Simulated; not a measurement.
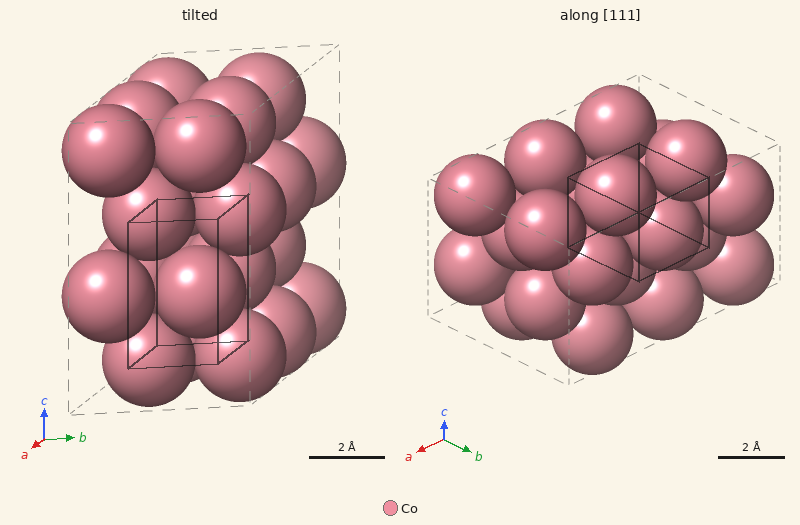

Structure drawing (space-filling), viewed slightly off an axis and along [111]. The conventional unit cell (solid box) is repeated to 3×2×2 cells. Cell: a = 2.489 Å, b = 2.489 Å, c = 4.062 Å, α = 90.00°, β = 90.00°, γ = 120.00°.

What is this?

The element is cobalt. Space group: P6_3/mmc (No. 194). Lattice: primitive hexagonal. Prototype: hexagonal close-packed (Mg type). The cell holds two atoms. Each Co is bonded to twelve Co in an anticuboctahedral arrangement at about 2.5 Å.

The initial geometry was a measured structure from the Crystallography Open Database. The cell was then strained or its atoms displaced on purpose. The atoms were relaxed in a fixed cell with DFT, PBE, plane-wave PAW, scalar-relativistic, frozen cores.

Run time: the run behind this (2 atoms in its input) took 65 s (wall time) on one thread of Intel Xeon at 2.5 GHz (Skylake/Cascade Lake), with a peak memory of 0.58 GiB. The host was shared, so the time is rough. The program was a development build.
